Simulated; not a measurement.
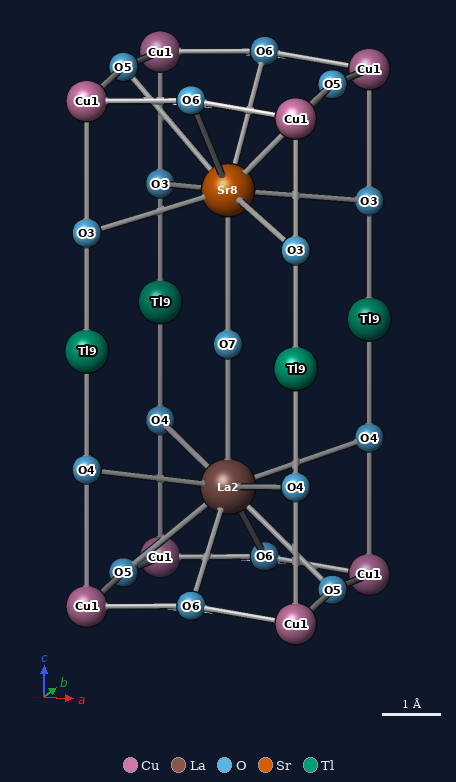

**Figure 1.** The structure (ball-and-stick view of the cell of the calculation, seen slightly off an axis; atoms are numbered from 1 in the order of the input). An atom can appear more than once, as a periodic image.

SrLaTlCuO5: single-point calculation (part 1 of 2)

System: SrLaTlCuO5 (P4mm, 9 atoms in the cell).
Method: DFT PBE+U, scalar-relativistic, plane waves, PAW, Ueff = 4 eV on Cu d, spin-polarised.

The structure derives from a Materials Project entry. Figures and captions count atoms from 1; the log counts them from 0 in places.

## Input file
```yaml
crystal:
  lattice:
    - [3.82096663, 0.0, 0.0]
    - [0.0, 3.82096663, 0.0]
    - [0.0, 0.0, 8.96992072]
  atoms:
    - { symbol: Cu, position: [0.0, 0.0, 0.991492], spin: 1.0 }
    - { symbol: La, position: [0.5, 0.5, 0.196914] }
    - { symbol: O, position: [0.0, 0.0, 0.730475] }
    - { symbol: O, position: [0.0, 0.0, 0.262062] }
    - { symbol: O, position: [0.0, 0.5, 0.010205] }
    - { symbol: O, position: [0.5, 0.0, 0.010205] }
    - { symbol: O, position: [0.5, 0.5, 0.478354] }
    - { symbol: Sr, position: [0.5, 0.5, 0.783656] }
    - { symbol: Tl, position: [0.0, 0.0, 0.496638] }
basis:
  ecutwfc: 420
kpoints:
  mp_grid: { grid: [6, 6, 2] }
hamiltonian:
  xc: pbe
  hubbard: { sites: [{ species: Cu, l: d, u_eff: 4.0 }] }
scf:
  occupations: { method: gaussian, width: 0.1 }
  lower_state_search: "off"
output:
  forces: true
  stress: true
  eigenvalues: true
  populations: true
magnetization:
  spin_polarized: true
```

Command:
```bash
dft run input.yaml --threads 8 --pin off --max-ram 14336MiB --backend cpu --events-out ev --progress --plain --runs-dir out
```

## Log
```
Cu: projections on atomic orbitals take those of the free atom [Ne] 3s2 3p6 3d10 4s1, of charge +0.00 (hamiltonian.pseudopotentials.projection_atoms); the dataset's partial waves leave at most 2.0e-6 of an orbital's norm unspanned inside its sphere
La: projections on atomic orbitals take those of the free atom [Kr 4d10] 4f0 5s2 5p6 5d1 6s2, of charge +0.00 (hamiltonian.pseudopotentials.projection_atoms); the dataset's partial waves leave at most 1.9e-5 of an orbital's norm unspanned inside its sphere
O: projections on atomic orbitals take those of the free atom [He] 2s2 2p4, of charge +0.00 (hamiltonian.pseudopotentials.projection_atoms); the dataset's partial waves leave at most 1.9e-8 of an orbital's norm unspanned inside its sphere
Sr: projections on atomic orbitals take those of the free atom [Ar 3d10] 4s2 4p6 5s2, of charge +0.00 (hamiltonian.pseudopotentials.projection_atoms); the dataset's partial waves leave at most 2.8e-6 of an orbital's norm unspanned inside its sphere
Tl: projections on atomic orbitals take those of the free atom [Xe 4f14] 5d10 6s2 6p1, of charge +0.00 (hamiltonian.pseudopotentials.projection_atoms); the dataset's partial waves leave at most 3.0e-5 of an orbital's norm unspanned inside its sphere
Engine: dft, aarch64-unknown-linux-gnu
Pseudopotentials: kind: paw
Pseudopotential: Cu, paw, valence charge 19, recommended cutoff 420 eV (normal), Cu.paw
Pseudopotential: La, paw, valence charge 11, recommended cutoff 420 eV (normal), La.paw
Pseudopotential: O, paw, valence charge 6, recommended cutoff 420 eV (normal), O.paw
Pseudopotential: Sr, paw, valence charge 10, recommended cutoff 420 eV (normal), Sr.paw
Pseudopotential: Tl, paw, valence charge 13, recommended cutoff 420 eV (normal), Tl.paw
Functional definition: PBE
  parameter kappa = 0.804
  parameter beta = 0.06672455060314922
  exchange = pbe_x(kappa = kappa, mu = beta*pi^2/3)
  correlation = pbe_c(beta = beta)
Crystal: 9 atoms, lattice volume = 130.959 Å³
Basis set: ecut = 420 eV, 2605 PW (Γ), exchange–correlation on 54×54×120 points (8 copies of the dense FFT grid, shifted against one another)
Bands: 51, of which v1, the nominal top of the filled ones, is band 42 counted from 1 (41 counted from 0)
Symmetry: 8 space group operations
Space group: P4mm (ITA 99), of the structure as read, at distance tolerance 5.1e-5 Å
Magnetic group: BNS 99.163 (UNI 823), of the structure as read, at distance tolerance 5.1e-5 Å
k-points: 20 of 72
Non-local potential: Cu, projectors of the file, l = 0: 3, l = 1: 2, l = 2: 3, l = 3: 1
Non-local potential: La, projectors of the file, l = 0: 3, l = 1: 2, l = 2: 2, l = 3: 3
Non-local potential: O, projectors of the file, l = 0: 2, l = 1: 2, l = 2: 1
Non-local potential: Sr, projectors of the file, l = 0: 3, l = 1: 2, l = 2: 2
Non-local potential: Tl, projectors of the file, l = 0: 2, l = 1: 2, l = 2: 2, l = 3: 1
PAW form: soft (Blöchl's): semilocal exchange-correlation on the pseudo side does not see the compensation charge
PAW one-centre angular grid: Cu, 590 points (default); XC on 64 Gauss nodes
PAW one-centre angular grid: La, 590 points (default); XC on 64 Gauss nodes
PAW one-centre angular grid: O, 110 points (default); XC on 64 Gauss nodes
PAW one-centre angular grid: Sr, 110 points (default); XC on 64 Gauss nodes
PAW one-centre angular grid: Tl, 590 points (default); XC on 64 Gauss nodes
Initial density: superposition of atomic densities (chi_scale 0.1, normalization cell, long waves kept (reshape's long-wave potential 0.44 eV rms))
Starting moments: Σ|m| = 1 μB on 1 of 9 sites
Initial wavefunctions: pseudopotential atomic-orbital guess
Functional: x = pbe(κ = 0.804, μ = 0.2195149727645171), c = pbe(β = 0.06672455060314922)
SCF iter   1: F=—  HF=-30706.065590 eV  |F-HF|=—  |Δ(HF+E_count)|=         —  Δρ=6.46e-2 (↑6.46e-2 ↓3.86e-2)  dr2=1.28e1  dr2_m=7.23e-1  M=0.408 μB ∫|m|=0.481 μB  β_m=0.30  ethr=3.10e-3  ⟨swp⟩=8.2  Hψ=8264  notcnv=0
preconditioner: auto → Kerker (q_TF=auto, 2.529 Å⁻¹)  [metal: Δε(μ)=0.045 eV  Ē_g=10.458 eV  σ=0.100 eV  W_gap=0.25  n_scr=38 (ndim 8)  ℏωp=27.3 eV  f_vac=0.000  D(μ)=3.17/eV (n_scr^D=16)]
spin=Collinear: Kerker preconditioning applied to the charge; magnetization (m = ρ↑ − ρ↓) channel mixes plain (no charge-response kernel on spin).
SCF iter   2: F=—  HF=-30705.031012 eV  |F-HF|=—  |Δ(HF+E_count)|=    1.03e0  Δρ=3.24e-2 (↑2.76e-2 ↓3.24e-2)  dr2=2.46e0  dr2_m=5.30e-1  M=0.401 μB ∫|m|=0.436 μB  β_m=0.30  ethr=3.10e-3  ⟨swp⟩=2.8  Hψ=3720  notcnv=0  defer=51
SCF iter   3: F=—  HF=-30704.746293 eV  |F-HF|=—  |Δ(HF+E_count)|=   2.85e-1  Δρ=2.41e-2 (↑2.41e-2 ↓1.41e-2)  dr2=1.93e0  dr2_m=1.44e-1  M=0.504 μB ∫|m|=0.548 μB  β_m=0.30  ethr=2.96e-3  ⟨swp⟩=2.2  Hψ=3071  notcnv=0  defer=60
SCF iter   4: F=—  HF=-30704.526105 eV  |F-HF|=—  |Δ(HF+E_count)|=   2.20e-1  Δρ=1.25e-2 (↑1.25e-2 ↓1.08e-2)  dr2=6.29e-1  dr2_m=9.18e-2  M=0.512 μB ∫|m|=0.536 μB  β_m=0.30  ethr=2.33e-3  ⟨swp⟩=2.4  Hψ=2580  notcnv=0  defer=78
SCF iter   5: F=—  HF=-30704.365460 eV  |F-HF|=—  |Δ(HF+E_count)|=   1.61e-1  Δρ=1.19e-2 (↑6.37e-3 ↓1.19e-2)  dr2=1.61e-1  dr2_m=7.20e-2  M=0.495 μB ∫|m|=0.516 μB  β_m=0.30  ethr=7.58e-4  ⟨swp⟩=3.3  Hψ=4252  notcnv=0  defer=77
SCF iter   6: F=—  HF=-30704.388591 eV  |F-HF|=—  |Δ(HF+E_count)|=   2.31e-2  Δρ=8.08e-3 (↑4.51e-3 ↓8.08e-3)  dr2=8.23e-2  dr2_m=3.75e-2  M=0.497 μB ∫|m|=0.518 μB  β_m=0.30  ethr=1.94e-4  ⟨swp⟩=2.5  Hψ=2905  notcnv=0  defer=71
SCF iter   7: F=—  HF=-30704.389173 eV  |F-HF|=—  |Δ(HF+E_count)|=   5.82e-4  Δρ=5.23e-3 (↑3.29e-3 ↓5.23e-3)  dr2=3.28e-2  dr2_m=2.02e-2  M=0.498 μB ∫|m|=0.518 μB  β_m=0.30  ethr=9.92e-5  ⟨swp⟩=2.0  Hψ=2970  notcnv=0  defer=71
SCF iter   8: F=—  HF=-30704.384166 eV  |F-HF|=—  |Δ(HF+E_count)|=   5.01e-3  Δρ=3.18e-3 (↑3.18e-3 ↓2.73e-3)  dr2=1.43e-2  dr2_m=9.33e-3  M=0.499 μB ∫|m|=0.520 μB  β_m=1.00  ethr=3.96e-5  ⟨swp⟩=1.1  Hψ=2001  notcnv=0  defer=71
SCF iter   9: F=—  HF=-30704.389381 eV  |F-HF|=—  |Δ(HF+E_count)|=   5.21e-3  Δρ=1.70e-3 (↑1.11e-3 ↓1.70e-3)  dr2=9.88e-3  dr2_m=1.43e-4  M=0.500 μB ∫|m|=0.525 μB  β_m=1.00  ethr=1.72e-5  ⟨swp⟩=2.1  Hψ=4042  notcnv=0  defer=70
SCF iter  10: F=—  HF=-30704.389157 eV  |F-HF|=—  |Δ(HF+E_count)|=   2.24e-4  Δρ=1.02e-3 (↑9.53e-4 ↓1.02e-3)  dr2=5.10e-3  dr2_m=4.79e-6  M=0.501 μB ∫|m|=0.525 μB  β_m=1.00  ethr=1.19e-5  ⟨swp⟩=1.1  Hψ=2224  notcnv=0  defer=65
SCF iter  11: F=—  HF=-30704.389203 eV  |F-HF|=—  |Δ(HF+E_count)|=   4.68e-5  Δρ=6.62e-4 (↑3.64e-4 ↓6.62e-4)  dr2=7.62e-4  dr2_m=4.48e-5  M=0.500 μB ∫|m|=0.524 μB  β_m=0.30  ethr=6.14e-6  ⟨swp⟩=2.0  Hψ=2747  notcnv=0  defer=65
SCF iter  12: F=—  HF=-30704.389744 eV  |F-HF|=—  |Δ(HF+E_count)|=   5.41e-4  Δρ=2.88e-4 (↑1.69e-4 ↓2.88e-4)  dr2=1.76e-4  dr2_m=1.42e-5  M=0.500 μB ∫|m|=0.524 μB  β_m=0.30  ethr=9.18e-7  ⟨swp⟩=2.0  Hψ=2795  notcnv=0  defer=65
SCF iter  13: F=—  HF=-30704.390175 eV  |F-HF|=—  |Δ(HF+E_count)|=   4.31e-4  Δρ=3.39e-4 (↑1.05e-4 ↓3.39e-4)  dr2=1.79e-4  dr2_m=1.83e-5  M=0.500 μB ∫|m|=0.524 μB  β_m=0.30  ethr=2.12e-7  ⟨swp⟩=2.0  Hψ=3630  notcnv=0  defer=65
Mixer restart at iter 13: flushing history
spin-set hold released at iteration 13 (site moments contracting): the magnetisation degrees of freedom join the quasi-Newton model from the next iteration; the mixer history was flushed
SCF iter  14: F=—  HF=-30704.390253 eV  |F-HF|=—  |Δ(HF+E_count)|=   7.80e-5  Δρ=1.36e-4 (↑4.92e-5 ↓1.36e-4)  dr2=3.41e-5  dr2_m=5.03e-6  M=0.500 μB ∫|m|=0.524 μB  β_m=0.56  ethr=2.12e-7  ⟨swp⟩=1.6  Hψ=2225  notcnv=0  defer=65
SCF iter  15: F=—  HF=-30704.390373 eV  |F-HF|=—  |Δ(HF+E_count)|=   1.20e-4  Δρ=1.58e-4 (↑1.23e-4 ↓1.58e-4)  dr2=6.48e-5  dr2_m=6.14e-7  M=0.500 μB ∫|m|=0.524 μB  β_m=0.50  ethr=4.11e-8  ⟨swp⟩=2.0  Hψ=3651  notcnv=0  defer=65
SCF iter  16: F=—  HF=-30704.390370 eV  |F-HF|=—  |Δ(HF+E_count)|=   3.69e-6  Δρ=1.06e-4 (↑3.48e-5 ↓1.06e-4)  dr2=1.91e-5  dr2_m=2.06e-6  M=0.500 μB ∫|m|=0.524 μB  β_m=0.75  ethr=4.11e-8  ⟨swp⟩=2.0  Hψ=3662  notcnv=0  defer=65
SCF iter  17: F=—  HF=-30704.390373 eV  |F-HF|=—  |Δ(HF+E_count)|=   3.74e-6  Δρ=5.92e-5 (↑2.71e-5 ↓5.92e-5)  dr2=9.03e-6  dr2_m=5.04e-7  M=0.500 μB ∫|m|=0.524 μB  β_m=0.71  ethr=2.30e-8  ⟨swp⟩=2.0  Hψ=2690  notcnv=0  defer=65
SCF iter  18: F=—  HF=-30704.390372 eV  |F-HF|=—  |Δ(HF+E_count)|=   1.03e-6  Δρ=8.08e-6 (↑8.08e-6 ↓5.91e-6)  dr2=1.26e-6  dr2_m=9.60e-9  M=0.500 μB ∫|m|=0.524 μB  β_m=0.86  ethr=1.09e-8  ⟨swp⟩=2.0  Hψ=3331  notcnv=0  defer=65
SCF iter  19: F=—  HF=-30704.390372 eV  |F-HF|=—  |Δ(HF+E_count)|=   2.37e-8  Δρ=5.58e-6 (↑5.58e-6 ↓5.33e-6)  dr2=5.67e-7  dr2_m=5.33e-10  M=0.500 μB ∫|m|=0.524 μB  β_m=0.93  ethr=1.51e-9  ⟨swp⟩=1.5  Hψ=2108  notcnv=0  defer=65
SCF iter  20: F=—  HF=-30704.390372 eV  |F-HF|=—  |Δ(HF+E_count)|=   2.53e-8  Δρ=7.97e-6 (↑7.96e-6 ↓7.97e-6)  dr2=6.00e-7  dr2_m=3.00e-11  M=0.500 μB ∫|m|=0.524 μB  β_m=0.73  ethr=6.84e-10  ⟨swp⟩=2.0  Hψ=3317  notcnv=0  defer=65
SCF iter  21: F=—  HF=-30704.390372 eV  |F-HF|=—  |Δ(HF+E_count)|=   7.83e-8  Δρ=2.62e-6 (↑2.62e-6 ↓2.05e-6)  dr2=1.03e-7  dr2_m=6.94e-10  M=0.500 μB ∫|m|=0.524 μB  β_m=0.87  ethr=6.84e-10  ⟨swp⟩=2.0  Hψ=2471  notcnv=0  defer=65
SCF iter  22: F=-30704.390372 eV  HF=-30704.390372 eV  |F-HF|=3.09e-8  |Δ(HF+E_count)|=   1.58e-8  Δρ=2.79e-6 (↑2.30e-6 ↓2.79e-6)  dr2=3.84e-8  dr2_m=6.20e-10  M=0.500 μB ∫|m|=0.524 μB  ethr=1.20e-10  ⟨swp⟩=13.0  Hψ=8206  notcnv=0
SCF 1 converged in 22 iterations: F = -30704.390372 eV  dr2 = 3.84e-8
  greatest PAW one-centre occupation: 1.000 electrons in one spin orbital (limit 2), on the Cu atom at site 0 (counted from 0), in its partial waves of l = 0
```

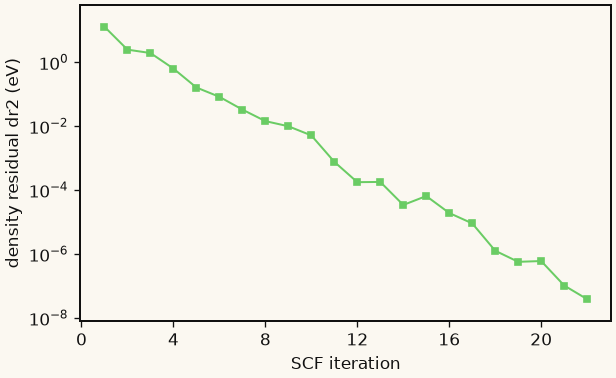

**Figure 2.** Convergence of the self-consistent field: density residual dr2 against the SCF iteration. The residual falls almost steadily, with no more than small rises.

Cost: the PBE+U single point behind this (9 atoms in its input) took 10 s (wall time) on 8 threads of Arm Neoverse V1, with a peak memory of 0.92 GiB. The host was shared, so the time is rough. The program was a development build.
